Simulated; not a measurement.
# Optical response of a layer of TiSeS (model structure)

Aim: how much light one layer of TiSeS (model structure) absorbs, and at which energies. The structure is a model built here, which may or may not match a known phase.

Method: DFT, PBE, plane-wave PAW, default files, scalar-relativistic, independent-particle optical response without local fields.

## (1) Set-up

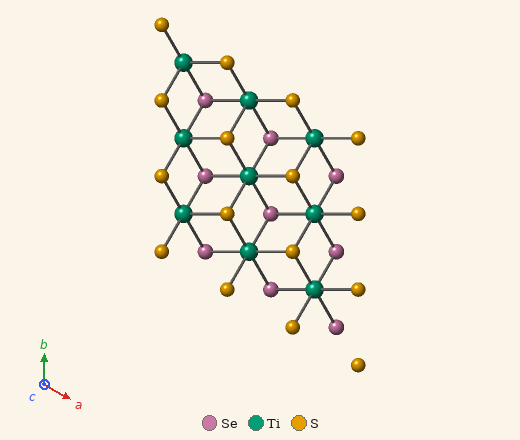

The starting structure, seen from above (selenium pink, titanium teal, sulfur orange). 3×3×1 cells are drawn. Bonds to atoms that aren't drawn are left out. Some periodic images of atoms are drawn too.

The cell holds 3 atoms: 1 Se, 1 Ti and 1 S. Its edges and angles: a = 3.417 Å, b = 3.417 Å, c = 29.722 Å, α = 90.0°, β = 90.0°, γ = 120.0°. The Se of the upper face replaced by S in a single layer of TiSe2. Vacuum lies along c. The height across the vacuum is the one that the program set for its solve, not the one typed.

## (2) Relaxation

The structure was built or cut out here, so it is relaxed before any spectrum is computed.

This step: DFT, PBE, plane-wave PAW, default files, scalar-relativistic, relaxation.

Contents of input.yaml:

```yaml
crystal:
  lattice:
    - [3.41666, 0.0, 0.0]
    - [-1.70833, 2.95891436, 0.0]
    - [0.0, 0.0, 19.0644416]
  atoms:
    - { symbol: Se, position: [0.66666667, 0.33333333, 0.4223419] }
    - { symbol: Ti, position: [0.33333333, 0.66666667, 0.5] }
    - { symbol: S, position: [0.0, 0.0, 0.5776581] }
  periodic: [true, true, false]
kpoints:
  mp_grid: { grid: [9, 9, 1] }
scf:
  occupations: { method: fermi_dirac, width: 0.05 }
hamiltonian:
  xc: pbe
  pseudopotentials: { kind: paw }
output:
  forces: true
  stress: true
relax:
  f_tol: 0.02
  max_steps: 50
  cell: {}
```

The run is started by

```console
dft run input.yaml --threads 4 --pin off --max-ram 8192MiB --backend cpu --events-out ev --progress --plain --runs-dir out
```

Numbers of over 12 decimals in the logs are rounded to 6 here.

The log of the run:

```text
Warning: crystal.periodic: the lattice vector that does not repeat stood 0.000° off the slab's normal, 19.064 Å along it as the deck builds it. The run solves the slab on a vector along the normal, 29.722 Å long, with every atom where it was (on the deck's vector they left 16.10 Å outside them, and the widest stretch free of ions among them is 1.48 Å). A fractional position that the run reports is one of the run's ce [...]
crystal.periodic: the lattice vector that does not repeat stood 0.000° off the slab's normal, 19.064 Å along it as the deck builds it. The run solves the slab on a vector along the normal, 29.722 Å long, with every atom where it was (on the deck's vector they left 16.10 Å outside them, and the widest stretch free of ions among them is 1.48 Å). A fractional position that the run reports is one of the run's cell, which [...]
Engine: dft, x86_64-unknown-linux-gnu
Pseudopotentials: kind: paw
Pseudopotential: Se, paw, valence charge 16, recommended cutoff 420 eV (normal), Se.paw
Pseudopotential: Ti, paw, valence charge 12, recommended cutoff 420 eV (normal), Ti.paw
Pseudopotential: S, paw, valence charge 6, recommended cutoff 420 eV (normal), S.paw
Functional definition: PBE
  parameter kappa = 0.804
  parameter beta = 0.066725
  exchange = pbe_x(kappa = kappa, mu = beta*pi^2/3)
  correlation = pbe_c(beta = beta)
Crystal: 3 atoms, lattice volume = 300.478 Å³
Basis set: ecut = 420 eV, 5847 PW (Γ), exchange–correlation on 48×48×400 points (8 copies of the dense FFT grid, shifted against one another)
Bands: 21, of which v1, the nominal top of the filled ones, is band 17 counted from 1 (16 counted from 0)
Symmetry: 6 space group operations
Space group: P3m1 (ITA 156), of the structure as read, at distance tolerance 6.7e-5 Å
k-points: 12 of 81 (time reversal used)
Non-local potential: Se, projectors of the file, l = 0: 2, l = 1: 2, l = 2: 3, l = 3: 1
Non-local potential: Ti, projectors of the file, l = 0: 3, l = 1: 2, l = 2: 3, l = 3: 1
Non-local potential: S, projectors of the file, l = 0: 2, l = 1: 2, l = 2: 2
PAW form: soft (Blöchl's): semilocal exchange-correlation on the pseudo side does not see the compensation charge
PAW one-centre angular grid: Se, 590 points (default); XC on 64 Gauss nodes
PAW one-centre angular grid: Ti, 590 points (default); XC on 64 Gauss nodes
PAW one-centre angular grid: S, 110 points (default); XC on 64 Gauss nodes
Initial density: superposition of atomic densities (neutral atoms: chi_scale 0, normalization atom), corrected by the library's trained network
Initial wavefunctions: pseudopotential atomic-orbital guess
Functional: x = pbe(κ = 0.804, μ = 0.219515), c = pbe(β = 0.066725)
SCF iter   1: F=—  HF=-8874.303618 eV  |F-HF|=—  |Δ(HF+E_count)|=         —  Δρ=1.47e-3  dr2=6.96e-2  ethr=1.77e-3  ⟨swp⟩=11.7  Hψ=1740  notcnv=0
preconditioner: auto → LDOS  [insulator: Δε(μ)=0.337 eV  Ē_g=6.969 eV  σ=0.050 eV  W_gap=0.69  n_scr=16 (ndim 8)  ℏωp=8.6 eV  f_vac=0.773  D(μ)=0.71/eV (n_scr^D=6)  ε∞_Penn≈2.5  β→1.0]
SCF iter   2: F=—  HF=-8874.325493 eV  |F-HF|=—  |Δ(HF+E_count)|=   2.19e-2  Δρ=3.10e-3  dr2=3.10e-1  ethr=2.05e-4  ⟨swp⟩=4.0  Hψ=550  notcnv=0  recentre
SCF iter   3: F=—  HF=-8874.298841 eV  |F-HF|=—  |Δ(HF+E_count)|=   2.67e-2  Δρ=3.72e-4  dr2=2.72e-3  ethr=2.05e-4  ⟨swp⟩=2.8  Hψ=383  notcnv=0
SCF iter   4: F=—  HF=-8874.299136 eV  |F-HF|=—  |Δ(HF+E_count)|=   2.96e-4  Δρ=1.68e-4  dr2=1.14e-4  ethr=7.99e-6  ⟨swp⟩=3.1  Hψ=444  notcnv=0
SCF iter   5: F=—  HF=-8874.299112 eV  |F-HF|=—  |Δ(HF+E_count)|=   2.43e-5  Δρ=4.95e-5  dr2=7.40e-6  ethr=3.35e-7  ⟨swp⟩=3.1  Hψ=474  notcnv=0
SCF iter   6: F=—  HF=-8874.299044 eV  |F-HF|=—  |Δ(HF+E_count)|=   6.80e-5  Δρ=3.53e-5  dr2=7.46e-6  ethr=2.18e-8  ⟨swp⟩=3.1  Hψ=545  notcnv=0
SCF iter   7: F=—  HF=-8874.299044 eV  |F-HF|=—  |Δ(HF+E_count)|=   4.69e-7  Δρ=5.94e-6  dr2=2.04e-7  ethr=2.18e-8  ⟨swp⟩=3.3  Hψ=527  notcnv=0
SCF iter   8: F=-8874.299045 eV  HF=-8874.299045 eV  |F-HF|=1.03e-7  |Δ(HF+E_count)|=   2.70e-7  Δρ=2.70e-6  dr2=5.44e-8  ethr=2.94e-10  ⟨swp⟩=7.2  Hψ=1147  notcnv=0
SCF 1 converged in 8 iterations: F = -8874.299045 eV  dr2 = 5.44e-8
  greatest PAW one-centre occupation: 1.000 electrons in one spin orbital (limit 2), on the Se atom at site 0 (counted from 0), in its partial waves of l = 2
relax step   1: F+E_penalty+E_count = -8874.29904477 eV  Δ(F+E_penalty+E_count) = +0.000e0 eV  max|allowed force component| = 2.055e0 eV/Å  Δτ_max = 0.0000 Å  P = +2.590 N/m  Ω = 300.478 Å³  fix = [c, alpha, beta]  reactions: c +0.000 N/m  (8 SCF iters, dr2 threshold 1.00e-7 eV, accepted)
Crystal: 3 atoms, lattice volume = 308.777 Å³
Basis set: ecut = 420 eV, 6009 PW (Γ), exchange–correlation on 48×48×400 points (8 copies of the dense FFT grid, shifted against one another)
Initial density: handed on by an earlier stage of this run
Initial wavefunctions: those handed on with the density
iter 1 solved again at ethr=3.23e-4 eV; its pass at ethr=3.10e-3 eV (dr2=1.10e-1 eV) is discarded
SCF iter   1: F=—  HF=-8874.473968 eV  |F-HF|=—  |Δ(HF+E_count)|=         —  Δρ=3.86e-3  dr2=1.10e-1  ethr=3.23e-4  ⟨swp⟩=1.8  Hψ=2007  notcnv=0
preconditioner: auto → LDOS  [insulator: Δε(μ)=0.363 eV  Ē_g=6.855 eV  σ=0.050 eV  W_gap=0.70  n_scr=16 (ndim 8)  ℏωp=8.5 eV  f_vac=0.772  D(μ)=0.72/eV (n_scr^D=6)  ε∞_Penn≈2.5  β→1.0]
SCF iter   2: F=—  HF=-8874.547805 eV  |F-HF|=—  |Δ(HF+E_count)|=   7.38e-2  Δρ=7.56e-3  dr2=9.72e-1  ethr=3.23e-4  ⟨swp⟩=4.8  Hψ=638  notcnv=0  recentre
SCF iter   3: F=—  HF=-8874.465505 eV  |F-HF|=—  |Δ(HF+E_count)|=   8.23e-2  Δρ=2.10e-3  dr2=3.27e-2  ethr=3.23e-4  ⟨swp⟩=4.0  Hψ=540  notcnv=0
SCF iter   4: F=—  HF=-8874.463556 eV  |F-HF|=—  |Δ(HF+E_count)|=   1.95e-3  Δρ=4.14e-4  dr2=3.64e-4  ethr=9.62e-5  ⟨swp⟩=2.5  Hψ=372  notcnv=0
SCF iter   5: F=—  HF=-8874.463589 eV  |F-HF|=—  |Δ(HF+E_count)|=   3.29e-5  Δρ=1.04e-4  dr2=7.30e-5  ethr=1.07e-6  ⟨swp⟩=3.5  Hψ=542  notcnv=0
SCF iter   6: F=—  HF=-8874.463490 eV  |F-HF|=—  |Δ(HF+E_count)|=   9.86e-5  Δρ=4.62e-5  dr2=4.68e-6  ethr=2.15e-7  ⟨swp⟩=2.8  Hψ=398  notcnv=0
SCF iter   7: F=—  HF=-8874.463496 eV  |F-HF|=—  |Δ(HF+E_count)|=   5.29e-6  Δρ=1.11e-5  dr2=3.94e-7  ethr=1.38e-8  ⟨swp⟩=3.8  Hψ=566  notcnv=0
SCF iter   8: F=-8874.463497 eV  HF=-8874.463496 eV  |F-HF|=2.70e-7  |Δ(HF+E_count)|=   6.21e-7  Δρ=3.39e-6  dr2=3.43e-8  ethr=8.82e-10  ⟨swp⟩=6.8  Hψ=1044  notcnv=0
SCF 2 converged in 8 iterations: F = -8874.463497 eV  dr2 = 3.43e-8
relax step   2: F+E_penalty+E_count = -8874.46349662 eV  Δ(F+E_penalty+E_count) = -1.645e-1 eV  max|allowed force component| = 3.505e-1 eV/Å  Δτ_max = 0.0786 Å  P = +0.019 N/m  Ω = 308.777 Å³  energy of the carried Pulay correction = -1.198e-4 eV  fix = [c, alpha, beta]  reactions: c +0.000 N/m  (8 SCF iters, dr2 threshold 3.00e-7 eV, accepted)
Crystal: 3 atoms, lattice volume = 311.331 Å³
Basis set: ecut = 420 eV, 6057 PW (Γ), exchange–correlation on 48×48×400 points (8 copies of the dense FFT grid, shifted against one another)
iter 1 solved again at ethr=2.98e-5 eV; its pass at ethr=3.10e-3 eV (dr2=1.01e-2 eV) is discarded
SCF iter   1: F=—  HF=-8874.469126 eV  |F-HF|=—  |Δ(HF+E_count)|=         —  Δρ=1.24e-3  dr2=1.11e-2  ethr=2.98e-5  ⟨swp⟩=3.2  Hψ=1901  notcnv=0
preconditioner: auto → LDOS  [insulator: Δε(μ)=0.400 eV  Ē_g=6.822 eV  σ=0.050 eV  W_gap=0.71  n_scr=16 (ndim 8)  ℏωp=8.4 eV  f_vac=0.774  D(μ)=0.73/eV (n_scr^D=6)  ε∞_Penn≈2.5  β→1.0]
SCF iter   2: F=—  HF=-8874.469296 eV  |F-HF|=—  |Δ(HF+E_count)|=   1.69e-4  Δρ=1.15e-3  dr2=1.25e-2  ethr=2.98e-5  ⟨swp⟩=2.2  Hψ=405  notcnv=0
SCF iter   3: F=—  HF=-8874.467864 eV  |F-HF|=—  |Δ(HF+E_count)|=   1.43e-3  Δρ=2.17e-4  dr2=2.22e-4  ethr=2.98e-5  ⟨swp⟩=2.2  Hψ=372  notcnv=0
SCF iter   4: F=—  HF=-8874.467769 eV  |F-HF|=—  |Δ(HF+E_count)|=   9.56e-5  Δρ=1.26e-4  dr2=1.96e-4  ethr=6.53e-7  ⟨swp⟩=3.0  Hψ=414  notcnv=0
SCF iter   5: F=—  HF=-8874.467756 eV  |F-HF|=—  |Δ(HF+E_count)|=   1.31e-5  Δρ=3.29e-5  dr2=1.63e-5  ethr=5.77e-7  ⟨swp⟩=2.4  Hψ=306  notcnv=0
SCF iter   6: F=—  HF=-8874.467756 eV  |F-HF|=—  |Δ(HF+E_count)|=   6.55e-7  Δρ=1.14e-5  dr2=4.25e-7  ethr=4.80e-8  ⟨swp⟩=2.8  Hψ=386  notcnv=0
SCF iter   7: F=-8874.467757 eV  HF=-8874.467757 eV  |F-HF|=1.44e-7  |Δ(HF+E_count)|=   1.10e-6  Δρ=3.65e-6  dr2=5.08e-8  ethr=8.82e-10  ⟨swp⟩=6.7  Hψ=1072  notcnv=0
SCF 3 converged in 7 iterations: F = -8874.467757 eV  dr2 = 5.08e-8
relax step   3: F+E_penalty+E_count = -8874.46775750 eV  Δ(F+E_penalty+E_count) = -4.261e-3 eV  max|allowed force component| = 1.462e-1 eV/Å  Δτ_max = 0.0356 Å  P = +0.182 N/m  Ω = 311.331 Å³  energy of the carried Pulay correction = -1.560e-4 eV  fix = [c, alpha, beta]  reactions: c +0.000 N/m  (7 SCF iters, dr2 threshold 3.00e-7 eV, accepted)
[...]
relax step   4: F+E_penalty+E_count = -8874.46934276 eV  Δ(F+E_penalty+E_count) = -1.585e-3 eV  max|allowed force component| = 7.236e-3 eV/Å  Δτ_max = 0.0142 Å  P = +0.024 N/m  Ω = 310.451 Å³  energy of the carried Pulay correction = -1.435e-4 eV  fix = [c, alpha, beta]  reactions: c +0.000 N/m  (6 SCF iters, dr2 threshold 3.00e-7 eV, accepted)
Initial wavefunctions: pseudopotential atomic-orbital guess (no wavefunctions were taken with the density)
iter 1 solved again at ethr=1.17e-6 eV; its pass at ethr=3.10e-3 eV (dr2=3.99e-4 eV) is discarded
SCF iter   1: F=—  HF=-8874.463158 eV  |F-HF|=—  |Δ(HF+E_count)|=         —  Δρ=2.09e-4  dr2=3.38e-6  ethr=1.17e-6  ⟨swp⟩=4.8  Hψ=2513  notcnv=0
preconditioner: auto → LDOS  [insulator: Δε(μ)=0.359 eV  Ē_g=6.826 eV  σ=0.050 eV  W_gap=0.70  n_scr=16 (ndim 8)  ℏωp=8.4 eV  f_vac=0.773  D(μ)=0.73/eV (n_scr^D=6)  ε∞_Penn≈2.5  β→1.0]
SCF iter   2: F=—  HF=-8874.469475 eV  |F-HF|=—  |Δ(HF+E_count)|=   6.32e-3  Δρ=6.74e-6  dr2=2.05e-6  ethr=9.94e-9  ⟨swp⟩=4.5  Hψ=637  notcnv=0
SCF iter   3: F=—  HF=-8874.469448 eV  |F-HF|=—  |Δ(HF+E_count)|=   2.71e-5  Δρ=1.47e-5  dr2=4.13e-6  ethr=6.02e-9  ⟨swp⟩=3.0  Hψ=385  notcnv=0
SCF iter   4: F=—  HF=-8874.469472 eV  |F-HF|=—  |Δ(HF+E_count)|=   2.46e-5  Δρ=4.56e-6  dr2=1.03e-7  ethr=6.02e-9  ⟨swp⟩=2.5  Hψ=340  notcnv=0
SCF iter   5: F=—  HF=-8874.469474 eV  |F-HF|=—  |Δ(HF+E_count)|=   1.54e-6  Δρ=1.37e-6  dr2=1.26e-8  ethr=3.02e-10  ⟨swp⟩=3.7  Hψ=565  notcnv=0
SCF iter   6: F=—  HF=-8874.469474 eV  |F-HF|=—  |Δ(HF+E_count)|=   1.86e-7  Δρ=4.35e-7  dr2=4.00e-9  ethr=3.71e-11  ⟨swp⟩=2.8  Hψ=418  notcnv=0
SCF iter   7: F=—  HF=-8874.469474 eV  |F-HF|=—  |Δ(HF+E_count)|=   1.50e-7  Δρ=1.70e-7  dr2=2.70e-10  ethr=1.18e-11  ⟨swp⟩=2.3  Hψ=327  notcnv=0
SCF iter   8: F=-8874.469474 eV  HF=-8874.469474 eV  |F-HF|=4.09e-9  |Δ(HF+E_count)|=   4.24e-8  Δρ=3.00e-8  dr2=1.17e-11  ethr=1.00e-12  ⟨swp⟩=7.8  Hψ=1616  notcnv=0
SCF 5 converged in 8 iterations: F = -8874.469474 eV  dr2 = 1.17e-11
relax step   5: F+E_penalty+E_count = -8874.46947406 eV  Δ(F+E_penalty+E_count) = -1.313e-4 eV  max|allowed force component| = 7.261e-3 eV/Å  Δτ_max = 0.0000 Å  P = +0.023 N/m  Ω = 310.451 Å³  fix = [c, alpha, beta]  reactions: c +0.000 N/m  stress off target by 2.33e-2 N/m on what of the cell is left free  SCF on the basis re-selected at this cell (its energy is not comparable with the rows above)  (8 SCF iters)
basis re-selected at this cell: Δ(F+E_penalty+E_count) = -1.313e-4 eV, ΔP = -0.001 N/m vs the last step (what re-selecting the basis moved, of the pressure what is left beyond the Pulay correction that the steps carried, after the strain that the cell walked since its last selection, with what the two solves' SCF thresholds leave and, on support functions, any second-order correction that the steps lacked; it is no m [...]
SCF converged after 8 iterations
Free energy (F): -8874.469474 eV
Harris-Foulkes:  -8874.469474 eV  (|F-HF|=4.09e-9)
Internal energy: -8874.463631 eV  (E = F + TS)
E sigma→0 (E₀):  -8874.466552 eV
Entropy (-TS):   -0.005843 eV (-1.948 meV/atom)
Fermi energy:    -5.455056 eV
--- Per-component energies (eV) ---
  E_band       = -1059.667786
  E_kinetic    = 496.646214
  E_local      = -63689.964789  (includes V_loc(G=0)·N_el)
  E_nonlocal   = -561.121808
  E_hartree    = 31478.882691
  E_xc         = -299.314179
  E_vxc        = -308.184885  (∫ρ·V_xc dr)
  E_paw        = -3557.931820  (= ΣΔE_a)
  E_vpaw       = 45.192629  (= ΣTr[D̂ρ^β])
  E_aug_tail   = -0.000482  (compensation charges beyond the density's cutoff)
  E_ewald      = 27258.340542
  E_smearing   = -0.005843  (= −TS)
  E_closure    = -0.000000  (closes the sum)
  Σ components = -8874.469474   (vs F -8874.469474, Δ=0.00e0)
--- Forces (eV/Å), atoms counted from 1 ---
  atom   1  Se     0.00000000    -0.00000000     0.00456375
  atom   2  Ti    -0.00000000     0.00000000    -0.00726115
  atom   3  S     -0.00000000     0.00000000     0.00269724
  max |Σ_I F_I| component: 1.61e-7 eV/Å
--- 2D stress c σ (N/m, compression-positive) ---
        0.023260       0.000000       0.000000
        0.000000       0.023260       0.000000
        0.000000       0.000000       0.000000
  P = ½ c Tr σ = 0.0233 N/m
--- Relaxed structure (4 steps of the walk, 4 accepted, 1 SCFs on fresh bases) ---
  F+E_penalty+E_count = -8874.46947406 eV   max|allowed force component| = 7.261e-3 eV/Å   (the final SCF, on the basis selected at the relaxed cell)
  cell:  # Å, volume = 310.4512 Å³
    - [3.472899, 0.0, 0]
    - [-1.736449, 3.007619, 0]
    - [0, 0, 29.722033]
  atoms:
    - { symbol: Se, position: [0.666667, 0.333333, 0.269172] }
    - { symbol: Ti, position: [0.333333, 0.666667, 0.323955] }
    - { symbol: S, position: [0, 0, 0.369010] }
```

It took 12 s on 4 threads of AMD EPYC 7R43, shared host; peak memory 0.63 GiB.

With the open boundary the program solves in a cell lengthened to 29.7 Å along the normal; volumes below are of that cell.

Step by step:

| step | energy less that of the first step (eV) | largest force component (eV/Å) | volume (Å³) |
| --- | --- | --- | --- |
| 1 | 0.0000 | 2.0548 | 300.48 |
| 2 | -0.1645 | 0.3505 | 308.78 |
| 3 | -0.1687 | 0.1462 | 311.33 |
| 4 | -0.1703 | 0.0072 | 310.45 |
| 5* | -0.1704 | 0.0073 | 310.45 |

Relaxation steps marked * repeat the geometry before them on a plane-wave basis chosen anew for their cell, so energy and pressure can jump there.

Forces are held to the 6 operations that the run works with; a distortion that breaks them can't arise in this run.

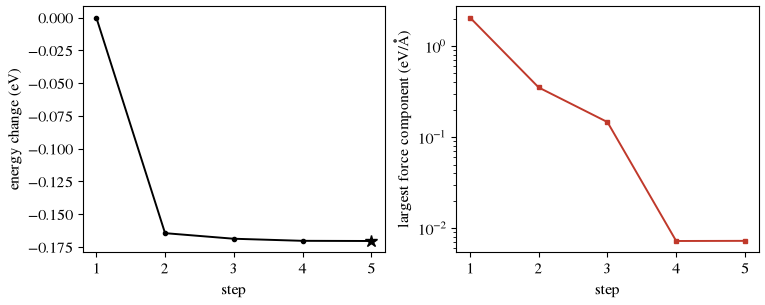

Energy and largest force along the relaxation. Stars mark steps on a basis chosen anew.

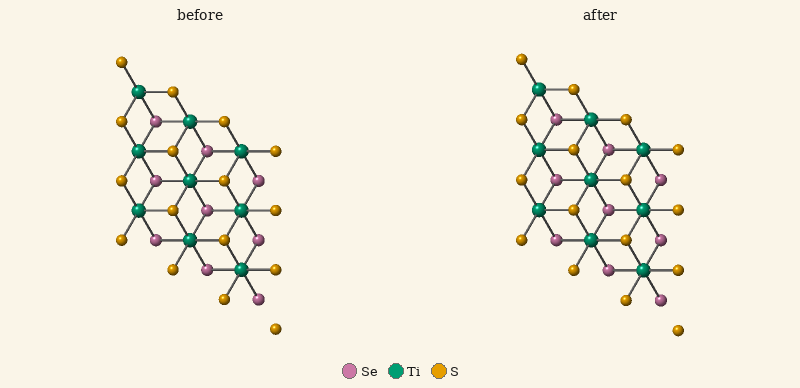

Before and after, at one scale. Bonds to atoms that aren't drawn are left out.

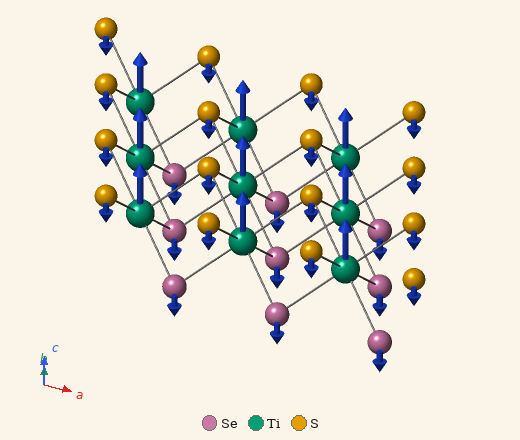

Displacements in the relaxation, exaggerated, measured against the changing cell; the longest in the cell stands for 0.10 Å. Bonds to atoms that aren't drawn are left out. 3×3×1 cells are drawn. Some periodic images of atoms are drawn too.

| cell as run | before | after | change |
| --- | --- | --- | --- |
| a (Å) | 3.417 | 3.473 | +1.6 % |
| b (Å) | 3.417 | 3.473 | +1.6 % |

The atoms that moved most (Å, along periodic axes as changes of fractional coordinates times the final cell, across vacuum about the mean position):

| atom | dx | dy | dz | length |
| --- | --- | --- | --- | --- |
| Ti2 | 0.000 | 0.000 | 0.096 | 0.096 |
| Se1 | 0.000 | 0.000 | -0.051 | 0.051 |
| S3 | 0.000 | 0.000 | -0.045 | 0.045 |

Final coordinates:

```
Se Ti S
1.0
     3.47290    0.00000    0.00000
    -1.73645    3.00762    0.00000
     0.00000    0.00000   29.72203
Se Ti S
1 1 1
Direct
  0.66667 0.33333 0.26917
  0.33333 0.66667 0.32395
  0.00000 0.00000 0.36901
```

The relaxation ends with a largest force component of 0.0073 eV/Å.

(Part 1 of 2 ends here.)

[Logs are printed without paths, hosts, clocks, repeated set-up lines and the standing remarks that a program may print on its own settings, such as how far it seeks lower states.]

[Hosts, paths, dates, database ids (printed as entryN), source tags and the programs' standing remarks are cut or masked in the printed files.]
